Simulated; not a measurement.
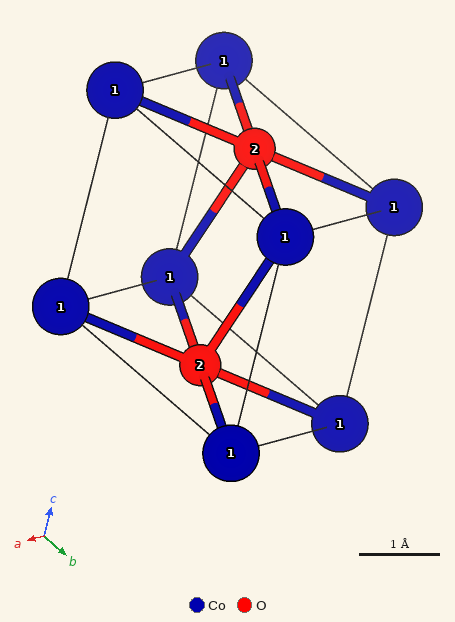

The input geometry (ball-and-stick view of the cell of the calculation, seen slightly off an axis; atoms are numbered from 1 in the order of the input).

**CoO: single-point calculation**

System: CoO (2 atoms in the cell).
Method: DFT, PBE, plane waves, PAW, spin-polarised.

The structure derives from an entry of the Crystallography Open Database. Some settings of this run were made unusual or wrong on purpose. Figures and captions count atoms from 1; the log counts them from 0 in places.

## Input
```yaml
crystal:
  lattice:
    - [-1.472146972, 1.472146972, 2.078469958]
    - [1.472146972, -1.472146972, 2.078469958]
    - [1.472146972, 1.472146972, -2.078469958]
  atoms:
    - { symbol: Co, position: [0.0, 0.0, 0.0], spin: 2.73 }
    - { symbol: O, position: [0.5, 0.5, 0.0], spin: 0.35 }
basis:
  ecutwfc: 420
kpoints:
  mp_grid: { grid: [1, 1, 1] }
hamiltonian:
  xc: pbe
scf:
  occupations: { method: gaussian, width: 0.1 }
  max_iter: 60
output:
  forces: true
  eigenvalues: true
  stress: true
magnetization:
  spin_polarized: true
```

Machine: 1 thread of Arm Neoverse V1, 24 GiB of memory available, shared host.

Run as:
```bash
dft run input.yaml --threads 1 --pin off --max-ram 2560MiB --backend cpu --events-out ev --progress --plain --runs-dir out
```

## The program's output
```
Engine: dft, aarch64-unknown-linux-gnu
Pseudopotentials: kind: paw
Pseudopotential: Co, paw, valence charge 17, recommended cutoff 420 eV (normal), Co.paw
Pseudopotential: O, paw, valence charge 6, recommended cutoff 420 eV (normal), O.paw
Functional definition: PBE
  parameter kappa = 0.804
  parameter beta = 0.06672455060314922
  exchange = pbe_x(kappa = kappa, mu = beta*pi^2/3)
  correlation = pbe_c(beta = beta)
Crystal: 2 atoms, lattice volume = 18.018 Å³
Basis set: ecut = 420 eV, 339 PW (Γ), exchange–correlation on 40×40×40 points (8 copies of the dense FFT grid, shifted against one another)
Bands: 18, of which v1, the nominal top of the filled ones, is band 12 counted from 1 (11 counted from 0)
Symmetry: 16 space group operations
Space group: I4/mmm (ITA 139), of the structure as read, at distance tolerance 2.6e-5 Å
Magnetic group: BNS 139.531 (UNI 1191), of the structure as read, at distance tolerance 2.6e-5 Å
k-points: 1
Non-local potential: Co, projectors of the file, l = 0: 3, l = 1: 2, l = 2: 3, l = 3: 1
Non-local potential: O, projectors of the file, l = 0: 2, l = 1: 2, l = 2: 1
PAW form: soft (Blöchl's): semilocal exchange-correlation on the pseudo side does not see the compensation charge
PAW one-centre angular grid: Co, 590 points (default); XC on 64 Gauss nodes
PAW one-centre angular grid: O, 110 points (default); XC on 64 Gauss nodes
Initial density: superposition of atomic densities (chi_scale 0.1, normalization cell, long waves kept (reshape's long-wave potential 0.00 eV rms))
Starting moments: Σ|m| = 3.08 μB on 2 of 2 sites
Initial wavefunctions: pseudopotential atomic-orbital guess
Functional: x = pbe(κ = 0.804, μ = 0.2195149727645171), c = pbe(β = 0.06672455060314922)
SCF iter   1: F=—  HF=-5678.001481 eV  |F-HF|=—  |Δ(HF+E_count)|=         —  Δρ=2.97e-1 (↑7.39e-2 ↓2.97e-1)  dr2=1.32e1  dr2_m=3.62e0  M=3.162 μB ∫|m|=3.163 μB  β_m=0.30  ethr=3.10e-3  ⟨swp⟩=4.0  Hψ=144  notcnv=0
Mixer restart at iter 1: flushing history
preconditioner: auto → none  [insulator: Δε(μ)=0.504 eV  Ē_g=14.906 eV  σ=0.100 eV  W_gap=0.50  n_scr=8 (ndim 8)  ℏωp=33.9 eV  f_vac=0.000  D(μ)=27.63/eV (n_scr^D=1410)  ε∞_Penn≈6.2]
SCF iter   2: F=—  HF=-5679.975841 eV  |F-HF|=—  |Δ(HF+E_count)|=    1.97e0  Δρ=1.31e-1 (↑1.31e-1 ↓9.74e-2)  dr2=3.93e0  dr2_m=3.96e-1  M=3.533 μB ∫|m|=3.533 μB  β_m=0.27  ethr=3.10e-3  ⟨swp⟩=3.0  Hψ=94  notcnv=0  defer=1
SCF iter   3: F=—  HF=-5680.452634 eV  |F-HF|=—  |Δ(HF+E_count)|=   4.77e-1  Δρ=7.11e-2 (↑4.99e-2 ↓7.11e-2)  dr2=3.45e-1  dr2_m=4.31e-1  M=3.000 μB ∫|m|=3.008 μB  β_m=0.50  ethr=3.10e-3  ⟨swp⟩=2.5  Hψ=75  notcnv=0  defer=1
SCF iter   4: F=—  HF=-5684.019599 eV  |F-HF|=—  |Δ(HF+E_count)|=    3.57e0  Δρ=2.25e-2 (↑1.17e-2 ↓2.25e-2)  dr2=9.39e-2  dr2_m=1.23e-2  M=3.000 μB ∫|m|=3.008 μB  β_m=0.47  ethr=1.50e-3  ⟨swp⟩=2.5  Hψ=80  notcnv=0  defer=1
SCF iter   5: F=—  HF=-5683.991994 eV  |F-HF|=—  |Δ(HF+E_count)|=   2.76e-2  Δρ=1.02e-2 (↑4.41e-3 ↓1.02e-2)  dr2=1.12e-2  dr2_m=7.02e-3  M=3.000 μB ∫|m|=3.005 μB  β_m=0.47  ethr=4.08e-4  ⟨swp⟩=2.0  Hψ=61  notcnv=0  defer=3
SCF iter   6: F=—  HF=-5684.009443 eV  |F-HF|=—  |Δ(HF+E_count)|=   1.74e-2  Δρ=1.15e-2 (↑2.14e-3 ↓1.15e-2)  dr2=1.99e-2  dr2_m=5.50e-3  M=3.000 μB ∫|m|=3.004 μB  β_m=0.73  ethr=4.85e-5  ⟨swp⟩=1.0  Hψ=44  notcnv=0  defer=3
SCF iter   7: F=—  HF=-5684.038624 eV  |F-HF|=—  |Δ(HF+E_count)|=   2.92e-2  Δρ=5.59e-3 (↑1.22e-3 ↓5.59e-3)  dr2=3.07e-3  dr2_m=1.71e-3  M=3.000 μB ∫|m|=3.002 μB  β_m=0.78  ethr=4.85e-5  ⟨swp⟩=2.0  Hψ=59  notcnv=0  defer=4
SCF iter   8: F=—  HF=-5684.041488 eV  |F-HF|=—  |Δ(HF+E_count)|=   2.86e-3  Δρ=4.23e-3 (↑1.29e-3 ↓4.23e-3)  dr2=9.84e-4  dr2_m=1.05e-3  M=3.000 μB ∫|m|=3.002 μB  β_m=0.89  ethr=1.34e-5  ⟨swp⟩=1.5  Hψ=53  notcnv=0  defer=4
SCF iter   9: F=—  HF=-5684.043280 eV  |F-HF|=—  |Δ(HF+E_count)|=   1.79e-3  Δρ=3.42e-3 (↑6.67e-4 ↓3.42e-3)  dr2=4.38e-4  dr2_m=6.09e-4  M=3.000 μB ∫|m|=3.002 μB  β_m=0.95  ethr=4.28e-6  ⟨swp⟩=2.0  Hψ=47  notcnv=0  defer=4
SCF iter  10: F=—  HF=-5684.045572 eV  |F-HF|=—  |Δ(HF+E_count)|=   2.29e-3  Δρ=6.95e-3 (↑1.76e-4 ↓6.95e-3)  dr2=2.51e-3  dr2_m=2.02e-3  M=3.000 μB ∫|m|=3.002 μB  β_m=0.90  ethr=1.90e-6  ⟨swp⟩=2.5  Hψ=61  notcnv=0  defer=4  recentre
SCF iter  11: F=-5684.047004 eV  HF=-5684.046042 eV  |F-HF|=9.62e-4  |Δ(HF+E_count)|=   4.70e-4  Δρ=5.97e-3 (↑6.53e-4 ↓5.97e-3)  dr2=1.70e-3  dr2_m=1.65e-3  M=3.000 μB ∫|m|=3.002 μB  β_m=0.56  ethr=1.90e-6  ⟨swp⟩=1.5  Hψ=41  notcnv=0  defer=4
SCF iter  12: F=-5684.050974 eV  HF=-5684.049511 eV  |F-HF|=1.46e-3  |Δ(HF+E_count)|=   3.47e-3  Δρ=6.32e-3 (↑5.97e-4 ↓6.32e-3)  dr2=1.52e-3  dr2_m=1.95e-3  M=3.000 μB ∫|m|=3.002 μB  β_m=0.64  ethr=1.90e-6  ⟨swp⟩=2.0  Hψ=56  notcnv=0  defer=4
SCF iter  13: F=-5684.053632 eV  HF=-5684.053327 eV  |F-HF|=3.05e-4  |Δ(HF+E_count)|=   3.82e-3  Δρ=4.77e-3 (↑6.20e-4 ↓4.77e-3)  dr2=1.65e-3  dr2_m=7.47e-4  M=3.000 μB ∫|m|=3.003 μB  β_m=0.91  ethr=1.90e-6  ⟨swp⟩=2.5  Hψ=71  notcnv=0  defer=4
SCF iter  14: F=-5684.052728 eV  HF=-5684.051525 eV  |F-HF|=1.20e-3  |Δ(HF+E_count)|=   1.80e-3  Δρ=6.47e-3 (↑8.03e-5 ↓6.47e-3)  dr2=2.03e-3  dr2_m=1.75e-3  M=3.000 μB ∫|m|=3.002 μB  β_m=0.75  ethr=1.90e-6  ⟨swp⟩=2.5  Hψ=59  notcnv=0  defer=4
SCF iter  15: F=-5684.053953 eV  HF=-5684.053974 eV  |F-HF|=2.11e-5  |Δ(HF+E_count)|=   2.45e-3  Δρ=3.98e-4 (↑1.25e-4 ↓3.98e-4)  dr2=3.09e-5  dr2_m=3.81e-6  M=3.000 μB ∫|m|=3.003 μB  β_m=0.65  ethr=1.90e-6  ⟨swp⟩=2.5  Hψ=70  notcnv=0  defer=4
SCF iter  16: F=-5684.053931 eV  HF=-5684.053826 eV  |F-HF|=1.05e-4  |Δ(HF+E_count)|=   1.49e-4  Δρ=1.90e-3 (↑3.45e-5 ↓1.90e-3)  dr2=1.73e-4  dr2_m=1.50e-4  M=3.000 μB ∫|m|=3.003 μB  β_m=0.65  ethr=1.34e-7  ⟨swp⟩=2.0  Hψ=56  notcnv=0  defer=4
SCF iter  17: F=-5684.053974 eV  HF=-5684.053974 eV  |F-HF|=2.08e-7  |Δ(HF+E_count)|=   1.48e-4  Δρ=1.19e-4 (↑9.29e-6 ↓1.19e-4)  dr2=8.57e-7  dr2_m=5.68e-7  M=3.000 μB ∫|m|=3.003 μB  β_m=0.66  ethr=1.34e-7  ⟨swp⟩=2.0  Hψ=52  notcnv=0  defer=4
SCF iter  18: F=-5683.929487 eV  HF=-5684.552026 eV  |F-HF|=6.23e-1  |Δ(HF+E_count)|=         —  Δρ=1.52e-1 (↑1.52e-1 ↓1.26e-1)  dr2=1.03e0  dr2_m=2.36e0  M=1.380 μB ∫|m|=2.809 μB  β_m=1.00  ethr=3.72e-9  ⟨swp⟩=1.5  Hψ=49  notcnv=0  defer=4
Mixer restart at iter 18: flushing history
SCF iter  19: F=—  HF=-5684.069066 eV  |F-HF|=—  |Δ(HF+E_count)|=   4.83e-1  Δρ=2.50e-2 (↑1.26e-2 ↓2.50e-2)  dr2=4.15e-2  dr2_m=4.26e-2  M=1.355 μB ∫|m|=2.936 μB  β_m=0.66  ethr=2.17e-4  ⟨swp⟩=2.5  Hψ=75  notcnv=0  defer=4
SCF iter  20: F=—  HF=-5684.085895 eV  |F-HF|=—  |Δ(HF+E_count)|=   1.68e-2  Δρ=1.19e-2 (↑8.51e-3 ↓1.19e-2)  dr2=6.12e-3  dr2_m=1.37e-2  M=1.320 μB ∫|m|=2.950 μB  β_m=0.83  ethr=1.80e-4  ⟨swp⟩=2.5  Hψ=67  notcnv=0  defer=4
SCF iter  21: F=—  HF=-5684.101311 eV  |F-HF|=—  |Δ(HF+E_count)|=   1.54e-2  Δρ=6.68e-3 (↑3.59e-3 ↓6.68e-3)  dr2=6.96e-3  dr2_m=1.57e-3  M=1.296 μB ∫|m|=2.961 μB  β_m=0.76  ethr=2.66e-5  ⟨swp⟩=2.0  Hψ=68  notcnv=0  defer=4
SCF iter  22: F=—  HF=-5684.100259 eV  |F-HF|=—  |Δ(HF+E_count)|=   1.05e-3  Δρ=4.03e-3 (↑3.90e-3 ↓4.03e-3)  dr2=6.08e-3  dr2_m=6.25e-5  M=1.306 μB ∫|m|=2.964 μB  β_m=0.59  ethr=2.66e-5  ⟨swp⟩=2.0  Hψ=66  notcnv=0  defer=4
SCF iter  23: F=—  HF=-5684.098791 eV  |F-HF|=—  |Δ(HF+E_count)|=   1.47e-3  Δρ=2.16e-3 (↑2.16e-3 ↓2.13e-3)  dr2=1.07e-3  dr2_m=3.91e-4  M=1.282 μB ∫|m|=2.964 μB  β_m=0.55  ethr=2.65e-5  ⟨swp⟩=2.0  Hψ=57  notcnv=0  defer=4
SCF iter  24: F=—  HF=-5684.098914 eV  |F-HF|=—  |Δ(HF+E_count)|=   1.22e-4  Δρ=1.78e-3 (↑1.67e-3 ↓1.78e-3)  dr2=6.95e-4  dr2_m=2.75e-4  M=1.278 μB ∫|m|=2.964 μB  β_m=0.77  ethr=4.66e-6  ⟨swp⟩=1.5  Hψ=39  notcnv=0  defer=4
SCF iter  25: F=—  HF=-5684.099146 eV  |F-HF|=—  |Δ(HF+E_count)|=   2.32e-4  Δρ=7.54e-4 (↑6.83e-4 ↓7.54e-4)  dr2=1.46e-4  dr2_m=3.97e-5  M=1.271 μB ∫|m|=2.965 μB  β_m=0.88  ethr=3.02e-6  ⟨swp⟩=2.0  Hψ=47  notcnv=0  defer=4
SCF iter  26: F=—  HF=-5684.099174 eV  |F-HF|=—  |Δ(HF+E_count)|=   2.85e-5  Δρ=1.78e-4 (↑1.78e-4 ↓1.75e-4)  dr2=8.21e-6  dr2_m=2.72e-6  M=1.270 μB ∫|m|=2.965 μB  β_m=0.94  ethr=6.34e-7  ⟨swp⟩=1.5  Hψ=51  notcnv=0  defer=4
SCF iter  27: F=—  HF=-5684.099178 eV  |F-HF|=—  |Δ(HF+E_count)|=   3.88e-6  Δρ=4.72e-5 (↑3.53e-5 ↓4.72e-5)  dr2=4.69e-7  dr2_m=1.34e-7  M=1.269 μB ∫|m|=2.966 μB  β_m=0.97  ethr=3.57e-8  ⟨swp⟩=2.0  Hψ=48  notcnv=0  defer=4
SCF iter  28: F=—  HF=-5684.099178 eV  |F-HF|=—  |Δ(HF+E_count)|=   2.13e-7  Δρ=2.80e-6 (↑2.80e-6 ↓1.71e-6)  dr2=9.68e-10  dr2_m=5.38e-10  M=1.268 μB ∫|m|=2.966 μB  β_m=0.98  ethr=2.04e-9  ⟨swp⟩=2.5  Hψ=64  notcnv=0  defer=4
SCF iter  29: F=-5684.099178 eV  HF=-5684.099178 eV  |F-HF|=6.69e-10  |Δ(HF+E_count)|=   1.38e-9  Δρ=2.11e-6 (↑1.61e-6 ↓2.11e-6)  dr2=9.67e-10  dr2_m=2.52e-10  M=1.268 μB ∫|m|=2.966 μB  ethr=4.21e-12  ⟨swp⟩=6.0  Hψ=140  notcnv=0
SCF 1 converged in 29 iterations: F = -5684.099178 eV  dr2 = 9.67e-10
  greatest PAW one-centre occupation: 1.004 electrons in one spin orbital (limit 2), on the Co atom at site 0 (counted from 0), in its partial waves of l = 1
at 3 of the mixer's solves, the last at iteration 12, it left a direction of its history that read negative out of its fit and stepped the other way along it
SCF converged after 29 iterations
Magnetization: 1.2684 μB (12.1342 up, 10.8658 down)
Absolute magnetization: 2.9658 μB (∫|ρ↑−ρ↓|, with the PAW one-centre terms)
Spin contamination: 0.8715 ħ² per cell (⟨S²⟩ above its minimum at these occupations)
Per-site moments (μB) at R_I (Å): [(1.9231014363338246, 0.8573688576749999), (-0.7628753666673684, 0.8573688576749999)]
Free energy (F): -5684.099178 eV
Harris-Foulkes:  -5684.099178 eV  (|F-HF|=6.69e-10)
Internal energy: -5684.068596 eV  (E = F + TS)
E sigma→0 (E₀):  -5684.083887 eV
Entropy (-TS):   -0.030583 eV (-15.291 meV/atom)
Fermi energy:    14.399904 eV
--- Per-component energies (eV) ---
  E_band       = -251.578724
  E_kinetic    = 636.308770
  E_local      = -3356.359841  (includes V_loc(G=0)·N_el)
  E_nonlocal   = 520.248988
  E_hartree    = 1391.350713
  E_xc         = -227.613511
  E_vxc        = -292.446517  (∫ρ·V_xc dr)
  E_paw        = -1685.442724  (= ΣΔE_a)
  E_vpaw       = -542.033146  (= ΣTr[D̂ρ^β])
  E_aug_tail   = 0.003092  (compensation charges beyond the density's cutoff)
  E_ewald      = -2962.564082
  E_smearing   = -0.030583  (= −TS)
  E_closure    = 0.000000  (closes the sum)
  Σ components = -5684.099178   (vs F -5684.099178, Δ=0.00e0)
--- Forces (eV/Å), atoms counted from 1 ---
  atom   1  Co     0.00000000     0.00000000     0.00000000
  atom   2  O     -0.00000000     0.00000000    -0.00000000
  max |Σ_I F_I| component: 1.65e-24 eV/Å
--- Stress (GPa, compression-positive) ---
       31.893289       0.000000       0.000000
        0.000000      31.893289       0.000000
        0.000000       0.000000      49.963325
  P = ⅓ Tr σ = 37.9166 GPa (379.166 kbar)
--- Band table (eV) ---
  k-point 0 ↑: bands = ["-80.5609", "-43.8873", "-43.8873", "-43.8106", "-3.7972", "12.5083", "12.5555", "12.9931", "13.0329", "13.0329", "13.7645", "13.7645", "14.4782", "17.7610", "33.2004", "34.2821", "34.2821", "34.4369"]
  k-point 0 ↓: bands = ["-78.1573", "-41.5477", "-41.4774", "-41.4774", "-4.9480", "11.3316", "13.2476", "13.2476", "14.0756", "14.0756", "14.3216", "15.8876", "15.9952", "17.5767", "33.0881", "34.3541", "34.3541", "35.0042"]
```

## Outcome

| quantity | value |
| --- | --- |
| outcome | converged |
| space group (tolerance 0.01 Å) | Fm-3m (225) |
| electrons treated | 23 |
| free energy | −5684.0992 eV |
| Fermi energy | 14.400 eV |
| gap on the k-point mesh | 0.16 eV |
| net moment of the cell | 1.27 μB |
| integrated absolute moment | 2.97 μB |
| pressure | 37.92 GPa |
| largest force (length of the vector) | under 0.001 eV/Å |
| wall time | 1.2 s |
| peak memory | 0.25 GiB |

This input holds a deliberate fault: one k-point for a small cell (`kpoints.mp_grid.grid`). One point cannot sample the zone of a small cell. The run converged all the same; its numbers are those of the faulty input and shouldn't be used. Warnings of the run: the state was not tested for a lower one.
